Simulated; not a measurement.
# V_N (site 2) in Be3N2 (P6_3/mmc), charge 0

One charge state (0) of a vacancy in Be3N2 (P6_3/mmc), run in a cell of 120 host atoms with 1 N taken out.

Calculated with an electronic-structure code; plane-wave PAW DFT, PBEsol; relaxation and single points of a defect supercell.

**1. The structure**

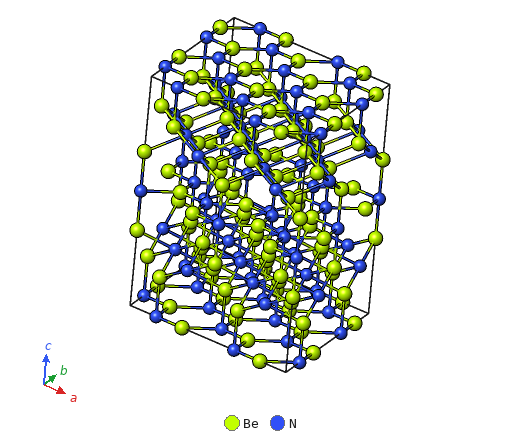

Start, viewed slightly off an axis; beryllium green, nitrogen blue. Some periodic images of atoms are drawn too.

The cell holds 119 atoms: 72 Be and 47 N. Cell: a = 9.829 Å, b = 9.829 Å, c = 9.710 Å, α = 90.0°, β = 90.0°, γ = 120.0°. It derives from Be3N2 (space group P6_3/mmc). Nearest the centre at fractional (0.500, 0.667, 0.750): Be106 at 1.64 Å, Be48 at 1.64 Å, Be107 at 1.64 Å, Be97 at 1.67 Å, Be94 at 1.67 Å, N118 at 2.84 Å, N30 at 2.84 Å, N119 at 2.84 Å.

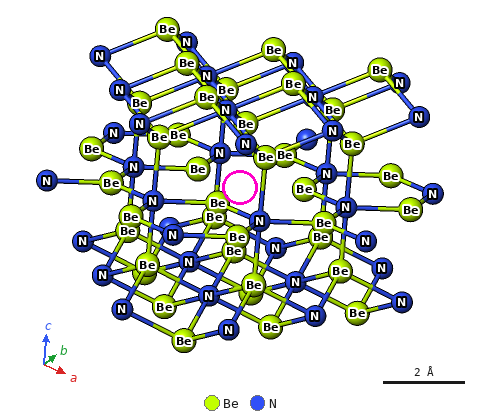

The atoms within 5 Å of the centre. A ring marks the centre wherever it is empty.

Screening for the image-charge correction: ε∞ = (4.54, 4.54, 5.47), ε0 = (11.71, 11.71, 32.82), from a response run on this crystal (DFPT, PBEsol) at that run's own cell.

The cell's shortest repeat is 9.7 Å.

The total moment is held at 1 μB.

**2. Relaxation, PBEsol**

Random displacements of about 0.05 Å break the site symmetry at the start, so that the relaxation can reach a distorted minimum if there is one. Forces are taken at one point at (¼, ¼, ¼). The electron count is odd, so at least one spin is unpaired; this run locks the moment at 1 μB.

q0_M1.relax/input.yaml reads:

```yaml
crystal:
  lattice:
    - [4.25594168, 2.45716908, 0.0]
    - [-4.25594168, 2.45716908, 0.0]
    - [0.0, 0.0, 9.71005664]
  atoms:
    - { symbol: Be, position: [0.0, 0.66666667, 0.07824696] }
    - { symbol: Be, position: [0.33333333, 0.33333333, 0.07824696] }
    - { symbol: Be, position: [0.66666667, 0.0, 0.07824696] }
    - { symbol: Be, position: [0.0, 0.33333333, 0.57824696] }
    - { symbol: Be, position: [0.33333333, 0.0, 0.57824696] }
    - { symbol: Be, position: [0.66666667, 0.66666667, 0.57824696] }
    - { symbol: Be, position: [0.0, 0.33333333, 0.92175304] }
    - { symbol: Be, position: [0.33333333, 0.0, 0.92175304] }
    - { symbol: Be, position: [0.66666667, 0.66666667, 0.92175304] }
    - { symbol: Be, position: [0.0, 0.66666667, 0.42175304] }
    - { symbol: Be, position: [0.33333333, 0.33333333, 0.42175304] }
    - { symbol: Be, position: [0.66666667, 0.0, 0.42175304] }
    - { symbol: Be, position: [0.0, 0.0, 0.25] }
    - { symbol: Be, position: [0.33333333, 0.66666667, 0.25] }
    - { symbol: Be, position: [0.66666667, 0.33333333, 0.25] }
    - { symbol: Be, position: [0.0, 0.0, 0.75] }
    - { symbol: Be, position: [0.33333333, 0.66666667, 0.75] }
    - { symbol: Be, position: [0.66666667, 0.33333333, 0.75] }
    - { symbol: "N", position: [0.0, 0.0, 0.0] }
    - { symbol: "N", position: [0.33333333, 0.66666667, 0.0] }
    - { symbol: "N", position: [0.66666667, 0.33333333, 0.0] }
    - { symbol: "N", position: [0.0, 0.0, 0.5] }
    - { symbol: "N", position: [0.33333333, 0.66666667, 0.5] }
    - { symbol: "N", position: [0.66666667, 0.33333333, 0.5] }
    - { symbol: "N", position: [0.0, 0.66666667, 0.25] }
    - { symbol: "N", position: [0.33333333, 0.33333333, 0.25] }
    - { symbol: "N", position: [0.66666667, 0.0, 0.25] }
    - { symbol: "N", position: [0.0, 0.33333333, 0.75] }
    - { symbol: "N", position: [0.33333333, 0.0, 0.75] }
    - { symbol: "N", position: [0.66666667, 0.66666667, 0.75] }
  supercell: [2, 2, 1]
  defects: [{ vacancy: 117 }]
basis:
  ecutwfc: 420
  xc_grid: 2
hamiltonian:
  xc: pbesol
kpoints:
  mp_grid: { grid: [1, 1, 1], shift: [0.25, 0.25, 0.25] }
magnetization:
  spin_polarized: true
  initial_magnetization: 1
  spin_locking: { lock_magnetization: hard }
scf:
  occupations: { method: fixed }
  max_iter: 100
output:
  forces: true
  charged_corrections:
    epsilon: [4.54, 4.54, 5.47]
    static_epsilon: [11.71, 11.71, 32.82]
relax:
  f_tol: 0.02
  max_steps: 80
  random_displacement: { amplitude: 0.05, seed: 572 }
checkpoint:
  write: "../q0_M1.relax.run"
  compress: false
  write_wavefunctions: true
  write_every: 100000
```

The run is started by

```sh
$ dft run input.yaml --threads 4 --pin off --max-ram 7536MiB --backend cpu --events-out ev --progress --plain --runs-dir out
```

Numbers of over 12 decimals in the logs are rounded to 6 here.

Log:

```text
[... repeated set-up lines and file paths are left out, and long positions are rounded to six places ...]
Engine: dft, aarch64-unknown-linux-gnu
Pseudopotentials: kind: paw
Pseudopotential: Be, paw, valence charge 2, recommended cutoff 420 eV (normal), Be.paw
Pseudopotential: N, paw, valence charge 5, recommended cutoff 420 eV (normal), N.paw
Functional definition: PBEsol
  exchange = pbesol_x
  correlation = pbesol_c
Crystal: 119 atoms, lattice volume = 812.349 Å³
Basis set: ecut = 420 eV, 15933 PW (Γ), exchange–correlation on 144×144×144 points (8 copies of the dense FFT grid, shifted against one another)
Bands: 309, of which v1, the nominal top of the filled ones, is band 190 counted from 1 (189 counted from 0)
Symmetry: 1 space group operations
k-points: 1
Non-local potential: Be, projectors of the file, l = 0: 2, l = 1: 2, l = 2: 1
Non-local potential: N, projectors of the file, l = 0: 2, l = 1: 2, l = 2: 1
PAW form: soft (Blöchl's): semilocal exchange-correlation on the pseudo side does not see the compensation charge
PAW frozen core: Be, regenerated for the run's functional, and the local potential with it (the file was generated under x = pbe(κ = 0.804, μ = 0.219515), c = pbe(β = 0.066725))
PAW frozen core: N, regenerated for the run's functional, and the local potential with it (the file was generated under x = pbe(κ = 0.804, μ = 0.219515), c = pbe(β = 0.066725))
PAW one-centre angular grid: Be, 110 points (default); XC on 64 Gauss nodes
PAW one-centre angular grid: N, 110 points (default); XC on 64 Gauss nodes
Initial density: superposition of atomic densities (chi_scale 0.1, normalization cell, long waves kept (reshape's long-wave potential 0.23 eV rms))
Starting moments: Σ|m| = 1 μB on 119 of 119 sites
Initial wavefunctions: pseudopotential atomic-orbital guess
Functional: x = pbesol(κ = 0.804, μ = 0.123457), c = pbesol(β = 0.046)
SCF iter   1: F=—  HF=-24459.024817 eV  |F-HF|=—  |Δ(HF+E_count)|=         —  Δρ=5.87e-2 (↑5.82e-2 ↓5.87e-2)  dr2=1.28e2  dr2_m=4.61e-2  M=1.000 μB ∫|m|=1.001 μB  β_m=0.30  ethr=3.10e-3  ⟨swp⟩=6.0  Hψ=2282  notcnv=0  defer=228
preconditioner: auto → Resta (q_TF=auto, 2.403 Å⁻¹)  ε∞=3.4  [insulator: Δε(μ)=0.828 eV  Ē_g=16.284 eV  n_scr=198 (ndim 8)  ℏωp=25.4 eV  f_vac=0.000  ε∞_Penn≈3.4]
spin=Collinear: Resta preconditioning applied to the charge; magnetization (m = ρ↑ − ρ↓) channel mixes plain (no charge-response kernel on spin).
SCF iter   2: F=—  HF=-24429.173954 eV  |F-HF|=—  |Δ(HF+E_count)|=    2.99e1  Δρ=3.05e-2 (↑3.01e-2 ↓3.05e-2)  dr2=3.47e1  dr2_m=2.47e-2  M=1.000 μB ∫|m|=1.007 μB  β_m=0.45  ethr=3.10e-3  ⟨swp⟩=2.0  Hψ=1016  notcnv=0  defer=228
SCF iter   3: F=—  HF=-24420.044323 eV  |F-HF|=—  |Δ(HF+E_count)|=    9.13e0  Δρ=1.21e-2 (↑1.21e-2 ↓1.21e-2)  dr2=2.97e0  dr2_m=3.79e-3  M=1.000 μB ∫|m|=1.049 μB  β_m=0.71  ethr=3.10e-3  ⟨swp⟩=2.5  Hψ=882  notcnv=0  defer=232
SCF iter   4: F=—  HF=-24419.584641 eV  |F-HF|=—  |Δ(HF+E_count)|=   4.60e-1  Δρ=1.38e-3 (↑1.38e-3 ↓1.33e-3)  dr2=6.00e-2  dr2_m=6.40e-5  M=1.000 μB ∫|m|=1.073 μB  β_m=0.72  ethr=7.85e-4  ⟨swp⟩=2.0  Hψ=517  notcnv=0  defer=234
SCF iter   5: F=—  HF=-24419.586995 eV  |F-HF|=—  |Δ(HF+E_count)|=   2.35e-3  Δρ=6.02e-4 (↑5.54e-4 ↓6.02e-4)  dr2=9.03e-3  dr2_m=2.06e-5  M=1.000 μB ∫|m|=1.071 μB  β_m=0.72  ethr=1.58e-5  ⟨swp⟩=3.0  Hψ=760  notcnv=0  defer=235
SCF iter   6: F=—  HF=-24419.587474 eV  |F-HF|=—  |Δ(HF+E_count)|=   4.79e-4  Δρ=1.87e-4 (↑1.87e-4 ↓1.74e-4)  dr2=5.95e-4  dr2_m=3.87e-6  M=1.000 μB ∫|m|=1.071 μB  β_m=0.84  ethr=2.38e-6  ⟨swp⟩=2.0  Hψ=888  notcnv=0  defer=235
SCF iter   7: F=—  HF=-24419.587727 eV  |F-HF|=—  |Δ(HF+E_count)|=   2.53e-4  Δρ=3.45e-5 (↑3.45e-5 ↓3.41e-5)  dr2=3.52e-5  dr2_m=7.29e-8  M=1.000 μB ∫|m|=1.071 μB  β_m=0.84  ethr=1.57e-7  ⟨swp⟩=2.0  Hψ=709  notcnv=0  defer=235
SCF iter   8: F=—  HF=-24419.587726 eV  |F-HF|=—  |Δ(HF+E_count)|=   2.59e-7  Δρ=1.90e-5 (↑1.90e-5 ↓1.85e-5)  dr2=1.09e-5  dr2_m=1.60e-8  M=1.000 μB ∫|m|=1.071 μB  β_m=0.74  ethr=2.64e-9  ⟨swp⟩=4.0  Hψ=1386  notcnv=0
SCF iter   9: F=-24419.587724 eV  HF=-24419.587724 eV  |F-HF|=4.55e-8  |Δ(HF+E_count)|=   2.14e-6  Δρ=3.32e-6 (↑3.32e-6 ↓3.14e-6)  dr2=2.48e-7  dr2_m=2.53e-9  M=1.000 μB ∫|m|=1.071 μB  ethr=2.64e-9  ⟨swp⟩=3.0  Hψ=1326  notcnv=0
SCF 1 converged in 9 iterations: F = -24419.587724 eV  dr2 = 2.48e-7
  greatest PAW one-centre occupation: 0.790 electrons in one spin orbital (limit 2), on the N atom at site 57 (counted from 0), in its partial waves of l = 0
relax step   1: F+E_penalty+E_count = -24419.58772431 eV  Δ(F+E_penalty+E_count) = +0.000e0 eV  max|allowed force component| = 1.942e0 eV/Å  Δτ_max = 0.0000 Å  (9 SCF iters, dr2 threshold 1.00e-5 eV, accepted)
[... the SCF cycles and remarks between the steps are left out from here to the last step ...]
relax step   2: F+E_penalty+E_count = -24421.48181807 eV  Δ(F+E_penalty+E_count) = -1.894e0 eV  max|allowed force component| = 1.121e0 eV/Å  Δτ_max = 0.0949 Å  (5 SCF iters, dr2 threshold 1.00e-4 eV, accepted)
relax step   3: F+E_penalty+E_count = -24422.41251512 eV  Δ(F+E_penalty+E_count) = -9.307e-1 eV  max|allowed force component| = 5.529e-1 eV/Å  Δτ_max = 0.1997 Å  (6 SCF iters, dr2 threshold 7.85e-5 eV, accepted)
relax step   4: F+E_penalty+E_count = -24422.44129322 eV  Δ(F+E_penalty+E_count) = -2.878e-2 eV  max|allowed force component| = 1.612e-1 eV/Å  Δτ_max = 0.0837 Å  (5 SCF iters, dr2 threshold 7.44e-5 eV, accepted)
relax step   5: F+E_penalty+E_count = -24422.45862678 eV  Δ(F+E_penalty+E_count) = -1.733e-2 eV  max|allowed force component| = 1.766e-2 eV/Å  Δτ_max = 0.0551 Å  (5 SCF iters, dr2 threshold 2.21e-6 eV, accepted)
iter 1 solved again at ethr=4.89e-10 eV; its pass at ethr=3.10e-3 eV (dr2=1.85e-6 eV) is discarded
SCF iter   1: F=—  HF=-24422.458628 eV  |F-HF|=—  |Δ(HF+E_count)|=         —  Δρ=8.27e-6 (↑8.27e-6 ↓8.11e-6)  dr2=1.86e-6  dr2_m=7.36e-9  M=1.000 μB ∫|m|=1.074 μB  β_m=0.30  ethr=4.89e-10  ⟨swp⟩=1.0  Hψ=1396  notcnv=0  defer=226
SCF iter   2: F=—  HF=-24422.458628 eV  |F-HF|=—  |Δ(HF+E_count)|=   2.90e-7  Δρ=4.85e-6 (↑4.85e-6 ↓4.75e-6)  dr2=6.08e-7  dr2_m=4.50e-9  M=1.000 μB ∫|m|=1.074 μB  β_m=0.47  ethr=4.89e-10  ⟨swp⟩=2.0  Hψ=723  notcnv=0  defer=226
iter 3 did not close the SCF: its close was put off for a magnetic moment that had not settled (scf_convergence_deferred on its scf_iter line)
SCF iter   3: F=-24422.458628 eV  HF=-24422.458628 eV  |F-HF|=1.21e-8  |Δ(HF+E_count)|=   8.02e-8  Δρ=1.75e-6 (↑1.75e-6 ↓1.73e-6)  dr2=8.45e-8  dr2_m=9.88e-10  M=1.000 μB ∫|m|=1.074 μB  β_m=0.68  ethr=2.64e-11  ⟨swp⟩=2.0  Hψ=1397  notcnv=0
SCF iter   4: F=-24422.458628 eV  HF=-24422.458628 eV  |F-HF|=1.15e-9  |Δ(HF+E_count)|=   3.02e-9  Δρ=3.01e-7 (↑2.81e-7 ↓3.01e-7)  dr2=2.40e-9  dr2_m=1.60e-11  M=1.000 μB ∫|m|=1.074 μB  ethr=2.23e-11  ⟨swp⟩=1.0  Hψ=1333  notcnv=0
SCF 6 converged in 4 iterations: F = -24422.458628 eV  dr2 = 2.40e-9
relax step   6: F+E_penalty+E_count = -24422.45862754 eV  Δ(F+E_penalty+E_count) = -7.601e-7 eV  max|allowed force component| = 1.755e-2 eV/Å  Δτ_max = 0.0000 Å  (4 SCF iters, accepted)
NSCF: frozen V_eff on 1 k-points
the band table was solved once a step of the walk had ended and its energy, with any forces and stress, was formed, with the checks that follow a solve (3289 applications of the Hamiltonian). They found nothing against the state; [...]
SCF converged after 4 iterations
Magnetization: 1.0000 μB (190.0000 up, 189.0000 down)
Absolute magnetization: 1.0755 μB (∫|ρ↑−ρ↓|, with the PAW one-centre terms)
Spin contamination: 0.0020 ħ² per cell (⟨S²⟩ above its minimum at these occupations)
Per-site moments (μB) at R_I (Å): [(0.000113716, 0.689995), (0.000115601, 0.690122), (0.000137681, 0.690107), [... 116 left out ...]
Free energy (F): -24422.458628 eV
Harris-Foulkes:  -24422.458628 eV  (|F-HF|=1.15e-9)
Internal energy: -24422.458628 eV  (E = F + TS)
E sigma→0 (E₀):  -24422.458628 eV
Fermi energy:    10.390114 (↑ 10.390114, ↓ 7.640698) eV
--- Per-component energies (eV) ---
  E_band       = 645.334849
  E_kinetic    = 7825.826419
  E_local      = -9734.106777  (includes V_loc(G=0)·N_el)
  E_nonlocal   = 2472.251183
  E_hartree    = 3127.406674
  E_xc         = -4272.358399
  E_vxc        = -5152.899317  (∫ρ·V_xc dr)
  E_paw        = -9896.674793  (= ΣΔE_a)
  E_vpaw       = -1020.555450  (= ΣTr[D̂ρ^β])
  E_aug_tail   = 0.004554  (compensation charges beyond the density's cutoff)
  E_ewald      = -13946.814387
  E_core_change = 2.006900  (= ΣΔE_core)
  E_smearing   = -0.000000  (= −TS)
  E_closure    = -0.000000  (closes the sum)
  Σ components = -24422.458628   (vs F -24422.458628, Δ=0.00e0)
--- Forces (eV/Å), atoms counted from 1 ---
  atom   1  Be     0.00124421    -0.00754867    -0.00213551
  atom   2  Be     0.00923283     0.00198515     0.00153769
  [... 27 atoms left out ...]
  atom  30  N     -0.01433722    -0.00069010     0.00330391
  [... 17 atoms left out ...]
  atom  48  Be    -0.00632219     0.00194305    -0.00290611
  [... 10 atoms left out ...]
  atom  59  N      0.00661285    -0.00807885    -0.00082377
  atom  60  N      0.00453566     0.01095111     0.00412333
  [... 33 atoms left out ...]
  atom  94  Be     0.00578276    -0.00332523    -0.00587784
  [... 2 atoms left out ...]
  atom  97  Be     0.00727404     0.00722341     0.00159940
  [... 8 atoms left out ...]
  atom 106  Be     0.00504204    -0.00538656    -0.00615097
  atom 107  Be     0.00822009     0.00595319    -0.00053657
  [... 10 atoms left out ...]
  atom 118  N     -0.00281322     0.01071386     0.01754717
  atom 119  N      0.00911912    -0.00799665     0.01173126
  max |Σ_I F_I| component: 3.79e-5 eV/Å
--- Band table (eV) ---
  k-point 0 ↑: bands = ["-8.2646", "-7.9952", "-7.9722", "-7.9311", [... 301 left out ...] "19.3437", "19.3860", "19.3884", "19.4436"]
  k-point 0 ↓: bands = ["-8.2543", "-7.9807", "-7.9675", "-7.9185", [... 301 left out ...] "19.3586", "19.3997", "19.4035", "19.4647"]
--- Relaxed structure (6 steps of the walk, 6 accepted, 0 SCFs on fresh bases) ---
  F+E_penalty+E_count = -24422.45862754 eV   max|allowed force component| = 1.755e-2 eV/Å
  atoms:
    - { symbol: Be, position: [0.000507, 0.333949, 0.077361] }
    - { symbol: Be, position: [0.167098, 0.166760, 0.077267] }
    [... 27 atoms left out ...]
    - { symbol: N, position: [0.337381, 0.341050, 0.749758] }
    [... 17 atoms left out ...]
    - { symbol: Be, position: [0.353017, 0.666190, 0.749631] }
    [... 10 atoms left out ...]
    - { symbol: N, position: [0.174613, 0.503905, 0.749635] }
    - { symbol: N, position: [0.337156, 0.828739, 0.749622] }
    [... 33 atoms left out ...]
    - { symbol: Be, position: [0.499702, 0.666390, 0.561460] }
    [... 2 atoms left out ...]
    - { symbol: Be, position: [0.499786, 0.666217, 0.937711] }
    [... 8 atoms left out ...]
    - { symbol: Be, position: [0.499778, 0.519415, 0.749356] }
    - { symbol: Be, position: [0.646457, 0.813013, 0.749611] }
    [... 10 atoms left out ...]
    - { symbol: N, position: [0.662320, 0.503624, 0.749622] }
    - { symbol: N, position: [0.825058, 0.829039, 0.749678] }
```

Run time: 2.6 min. Hardware: 4 threads of Arm Neoverse V2, shared host; peak memory 2.9 GiB.

The steps of the relaxation:

| step | energy less that of the first step (eV) | largest force component (eV/Å) |
| --- | --- | --- |
| 1 | 0.0000 | 1.9422 |
| 2 | -1.8941 | 1.1210 |
| 3 | -2.8248 | 0.5529 |
| 4 | -2.8536 | 0.1612 |
| 5 | -2.8709 | 0.0177 |
| 6 | -2.8709 | 0.0175 |

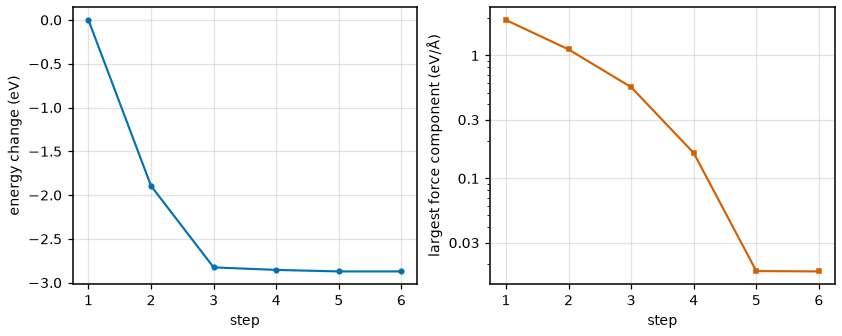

Energy and largest force along the relaxation.

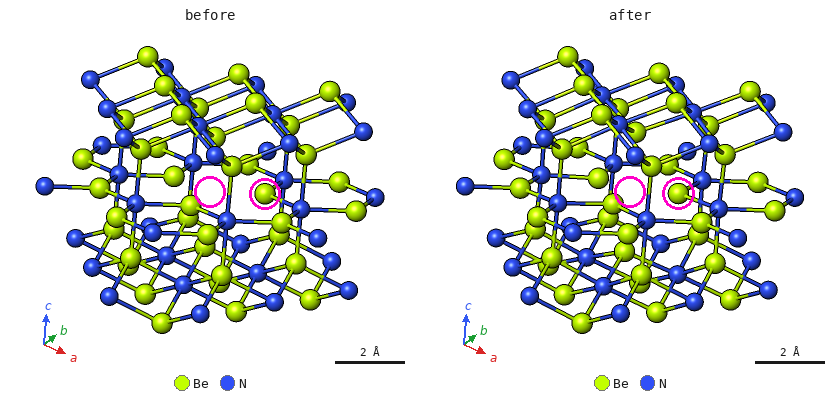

Before and after: the atoms that start within 5 Å of the centre. Be107, which moves most, is ringed if it is among them. A ring with no atom in it marks the empty centre.

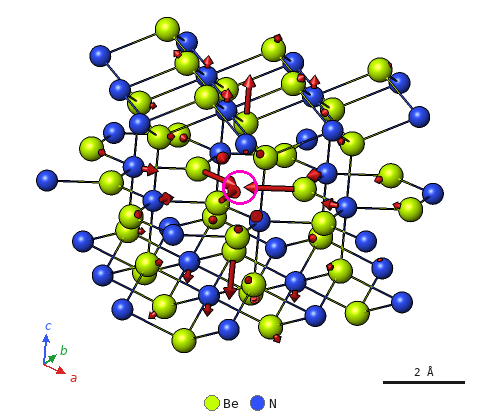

Displacements in the relaxation from the typed sites near the centre, exaggerated, the mean shift taken out; the longest in the cell stands for 0.20 Å. A ring marks the centre wherever it is empty.

The atoms that moved most (Å, from the sites as typed, ahead of the random displacement, the mean shift of all atoms taken out):

| atom | dx | dy | dz | length |
| --- | --- | --- | --- | --- |
| Be107 | -0.001 | -0.197 | 0.000 | 0.197 |
| Be48 | 0.170 | 0.096 | 0.000 | 0.195 |
| Be106 | -0.169 | 0.096 | -0.003 | 0.194 |
| Be94 | -0.002 | -0.001 | -0.159 | 0.159 |
| Be97 | 0.000 | -0.002 | 0.159 | 0.159 |
| N60 | 0.070 | -0.002 | 0.000 | 0.070 |
| N119 | -0.035 | -0.060 | 0.001 | 0.070 |
| N89 | 0.035 | -0.060 | 0.001 | 0.070 |

The largest force component ends at 0.0175 eV/Å, within the tolerance of 0.02 eV/Å. The energy fell by 2.87 eV, counted from the randomly displaced start.

The atoms nearest to the centre after the run:

| atom | distance (Å) |
| --- | --- |
| Be107 | 1.439 |
| Be48 | 1.442 |
| Be106 | 1.446 |
| Be97 | 1.823 |
| Be94 | 1.831 |
| N89 | 2.766 |
| N60 | 2.766 |
| N119 | 2.767 |
| N118 | 2.769 |
| N59 | 2.770 |
| N30 | 2.772 |

(Part 1 of 3 ends here.)

[Logs are printed without paths, hosts, clocks, repeated set-up lines and the standing remarks that a program may print on its own settings, such as how far it seeks lower states.]

[Hosts, paths, dates, database ids (printed as entryN), source tags and the programs' standing remarks are cut or masked in the printed files.]

[A defect's name tells the site on which it was built; relaxed atoms can leave that site.]

[For some hosts the program warned that the k-mesh of the response run may be too coarse for force constants and the static dielectric constant; such warnings are not shown here.]
